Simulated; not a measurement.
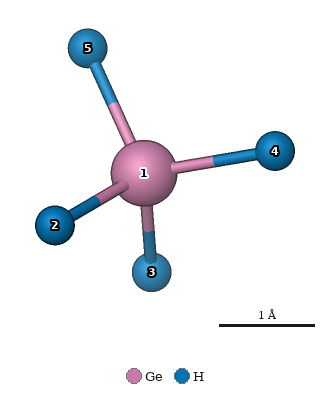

The starting structure (ball-and-stick view, seen at a tilt; atoms are numbered from 1 in the order of the input). Sticks mark near contacts.

**GeH₄: geometry relaxation**

- system: GeH₄
- method: RKS PBE0-D4/def2-TZVP

Figures and captions count atoms from 1; the log counts them from 0 in places.

## Input file
```yaml
crystal:
  periodic: [false, false, false]
  atoms:
    - {symbol: Ge, position_ang: [-0.029598, -0.029317, 1.552488]}
    - {symbol: H, position_ang: [-0.057585, -0.057899, 3.096558]}
    - {symbol: H, position_ang: [1.175339, -0.853033, 1.084859]}
    - {symbol: H, position_ang: [0.101618, 1.431267, 1.106799]}
    - {symbol: H, position_ang: [-1.339390, -0.640424, 1.042502]}
basis:
  gaussian: {orbitals: def2-TZVP}
hamiltonian: {xc: pbe0, dispersion: d4}
relax: {f_tol: 0.005, max_steps: 200}
```

Hardware: 4 threads of Intel Xeon @ 2.50GHz, 31 GiB of memory available, shared host.

Command:
```bash
dft run in.yaml --threads 4 --pin off --events-out ev --progress --plain --max-ram 9574MiB
```

## Log
```
Functional definition: PBE0
  name "PBE0"
  cite "Adamo & Barone, J. Chem. Phys. 110, 6158 (1999) doi:10.1063/1.478522"
  cite "Perdew, Burke & Ernzerhof, Phys. Rev. Lett. 77, 3865 (1996) doi:10.1103/PhysRevLett.77.3865"
  parent pbe
  parameter a = 0.25
  parameter kappa = 0.804
  parameter beta = 0.06672455060314922
  exchange = (1 - a)*pbe_x(kappa = kappa, mu = beta*pi^2/3) + a*exact_x
  correlation = pbe_c(beta = beta)
577 factors; their error is unknown
mean field evaluation 1: about -56575.1685 eV, gradient 1.6e1 eV
mean field evaluation 2: about -56575.3051 eV, gradient 1.4e1 eV
mean field evaluation 4: about -56575.4164 eV, gradient 3.0e-1 eV
mean field evaluation 8: about -56575.6877 eV, gradient 5.0e-4 eV
mean field -56575.68772466 eV, -2079.1181755027 hartree, gradient 1.6e-5 eV, S^2 0.000000; 0 other end points of the search recorded, 0 dependent functions left out
the calculation of the forces begins
reference -56575.68774946 eV, -2079.1181764142 hartree; 18, 18 occupied and 54, 54 virtual orbitals, 577 factors
relax step   1: F+E_penalty+E_count = -56575.72298085 eV  Δ(F+E_penalty+E_count) = +0.000e0 eV  max|allowed force component| = 3.953e-1 eV/Å  Δτ_max = 0.0000 Å  (20 SCF iters, accepted)
these checks for a lower state are left out or cut short: starts, cluster_reference, orbital_swaps, neighbouring_geometries, increment
577 factors; their error is unknown
mean field evaluation 16: about -56575.6930 eV, gradient 2.0e-5 eV
mean field -56575.69297097 eV, -2079.1183683013 hartree, gradient 4.1e-5 eV, S^2 0.000000; 0 other end points of the search recorded, 0 dependent functions left out
the calculation of the forces begins
reference -56575.69299583 eV, -2079.1183692147 hartree; 18, 18 occupied and 54, 54 virtual orbitals, 577 factors
relax step   2: F+E_penalty+E_count = -56575.72822610 eV  Δ(F+E_penalty+E_count) = -5.245e-3 eV  max|allowed force component| = 6.718e-2 eV/Å  Δτ_max = 0.0296 Å  (22 SCF iters, accepted)
these checks for a lower state are left out or cut short: starts, cluster_reference, orbital_swaps, neighbouring_geometries, increment
577 factors; their error is unknown
mean field -56575.69351978 eV, -2079.1183884695 hartree, gradient 4.1e-5 eV, S^2 0.000000; 0 other end points of the search recorded, 0 dependent functions left out
the calculation of the forces begins
reference -56575.69354462 eV, -2079.1183893824 hartree; 18, 18 occupied and 54, 54 virtual orbitals, 577 factors
relax step   3: F+E_penalty+E_count = -56575.72877532 eV  Δ(F+E_penalty+E_count) = -5.492e-4 eV  max|allowed force component| = 8.416e-3 eV/Å  Δτ_max = 0.0090 Å  (22 SCF iters, accepted)
these checks for a lower state are left out or cut short: starts, cluster_reference, orbital_swaps, neighbouring_geometries, increment
577 factors; their error is unknown
mean field -56575.69352827 eV, -2079.1183887817 hartree, gradient 1.1e-5 eV, S^2 0.000000; 0 other end points of the search recorded, 0 dependent functions left out
the calculation of the forces begins
reference -56575.69355312 eV, -2079.1183896946 hartree; 18, 18 occupied and 54, 54 virtual orbitals, 577 factors
relax step   4: F+E_penalty+E_count = -56575.72878363 eV  Δ(F+E_penalty+E_count) = -8.313e-6 eV  max|allowed force component| = 1.717e-4 eV/Å  Δτ_max = 0.0006 Å  (16 SCF iters, accepted)
577 factors; their error is unknown
mean field evaluation 32: about -56575.4211 eV, gradient 3.0e-1 eV
```

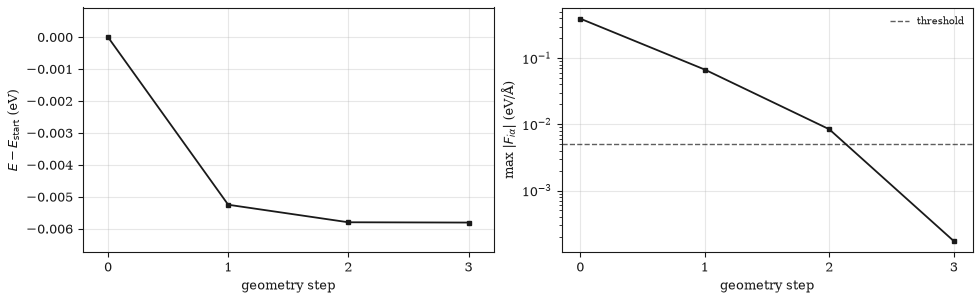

Progress of the relaxation, step by step (the first geometry is step 0 here and step 1 in the log).

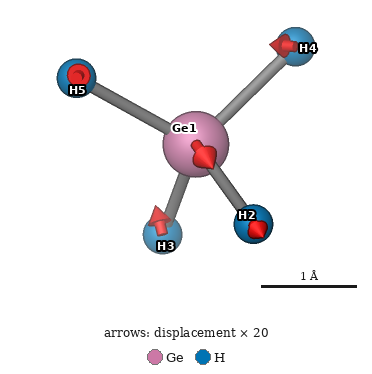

The starting structure with the displacements as red arrows, magnified 20 times (ball-and-stick view, seen at a tilt). The two geometries are laid on each other by the best rigid fit. Over 3 geometry steps the energy falls by 0.006 eV. Largest force component: 0.4 eV/Å at the start, 0.00017 eV/Å at the end. The atom that moves furthest after the best rigid fit is Ge1 (0.024 Å). Largest moves by element: Ge 0.024 Å, H 0.017 Å. Distances before and after: Ge1–H2 1.545 → 1.534 Å. (Atoms are counted from 1 in the order of the input.)

```
mean field -56575.69352827 eV, -2079.1183887817 hartree, gradient 1.1e-5 eV, S^2 0.000000; 1 other end points of the search recorded, 0 dependent functions left out
the calculation of the forces begins
reference -56575.69355312 eV, -2079.1183896946 hartree; 18, 18 occupied and 54, 54 virtual orbitals, 577 factors
Total energy: -56575.72880847 eV, -2079.1196853051 hartree
Atom 0 at    -0.029924    -0.029881     1.576644 Å, force     0.000000    -0.000001     0.000012 eV/Å
Atom 1 at    -0.057998    -0.057996     3.110490 Å, force     0.000003     0.000003    -0.000172 eV/Å
Atom 2 at     1.166878    -0.846707     1.071946 Å, force    -0.000106     0.000072     0.000053 eV/Å
Atom 3 at     0.100879     1.420706     1.093998 Å, force    -0.000011    -0.000127     0.000051 eV/Å
Atom 4 at    -1.329451    -0.635529     1.030128 Å, force     0.000114     0.000053     0.000056 eV/Å
Dipole moment:    -0.000000     0.000000     0.000003 e Å
```

## Trajectory as extended XYZ (Å, eV, eV/Å), 4 frames, from step=1 to step=4
```
5
Properties=species:S:1:pos:R:3:forces:R:3 step=1 energy=-56575.72298
Ge   -0.0296   -0.0293    1.5525   -0.0062  -0.0080   0.3953
H    -0.0576   -0.0579    3.0966    0.0016   0.0031  -0.1302
H     1.1753   -0.8530    1.0849   -0.0087   0.0090  -0.0890
H     0.1016    1.4313    1.1068    0.0001  -0.0118  -0.0882
H    -1.3394   -0.6404    1.0425    0.0132   0.0077  -0.0878
5
Properties=species:S:1:pos:R:3:forces:R:3 step=2 energy=-56575.72823
Ge   -0.0300   -0.0300    1.5821    0.0001   0.0002  -0.0052
H    -0.0582   -0.0581    3.1192    0.0015   0.0009  -0.0672
H     1.1639   -0.8445    1.0672    0.0112  -0.0086   0.0246
H     0.1006    1.4170    1.0893    0.0009   0.0143   0.0242
H    -1.3260   -0.6338    1.0255   -0.0137  -0.0068   0.0236
5
Properties=species:S:1:pos:R:3:forces:R:3 step=3 energy=-56575.72878
Ge   -0.0299   -0.0299    1.5768    0.0000   0.0000  -0.0005
H    -0.0580   -0.0580    3.1102   -0.0001  -0.0001   0.0075
H     1.1664   -0.8464    1.0720    0.0069  -0.0047  -0.0023
H     0.1008    1.4202    1.0941    0.0008   0.0084  -0.0022
H    -1.3290   -0.6353    1.0302   -0.0076  -0.0035  -0.0026
5
Properties=species:S:1:pos:R:3:forces:R:3 step=4 energy=-56575.72878
Ge   -0.0299   -0.0299    1.5766    0.0000   0.0000   0.0000
H    -0.0580   -0.0580    3.1105    0.0000   0.0000  -0.0002
H     1.1669   -0.8467    1.0719   -0.0001   0.0001   0.0001
H     0.1009    1.4207    1.0940    0.0000  -0.0001   0.0001
H    -1.3295   -0.6355    1.0301    0.0001   0.0001   0.0001
```

## Results in brief

| quantity | value |
| --- | --- |
| outcome | converged |
| total energy | −56575.7288 eV |
| mean-field energy | −56575.6936 eV |
| dispersion energy | −0.0353 eV |
| SCF solution under orbital rotations | stable |
| largest force (length of the vector) at the end | under 0.001 eV/Å |
| dipole moment | 0.00 D |
| wall time | 1.9 s (CPU time 6.1 s) |
| peak memory | 0.43 GiB |
